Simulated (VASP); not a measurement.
# SiC: infrared lines

Moissanite (SiC), hexagonal, space group P6₃mc (No. 186); a = 3.064 Å and c = 5.029 Å. The modes were computed with LDA in VASP (8 × 8 × 5 k-points), at the computed lattice constants. Each line is drawn with a width of 10 cm⁻¹, chosen for the plot; the lines are those of transverse modes, and the longitudinal ones of polar modes lie higher.

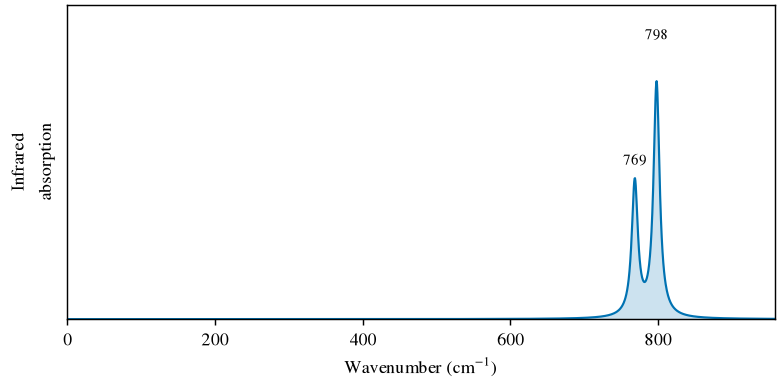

The primitive cell has four atoms, so there are 9 optical modes at the zone centre; they fall on six frequencies. The strongest infrared line is the one at 798.2 cm⁻¹.

Cost of the run (VASP, DFPT phonons and dielectric response, LDA, SiC, 4 atoms, k-mesh 8×8×5, cutoff 520 eV): 1.9 min of wall time on 2 MPI ranks of Intel Xeon 6975P-C (Granite Rapids), shared host.
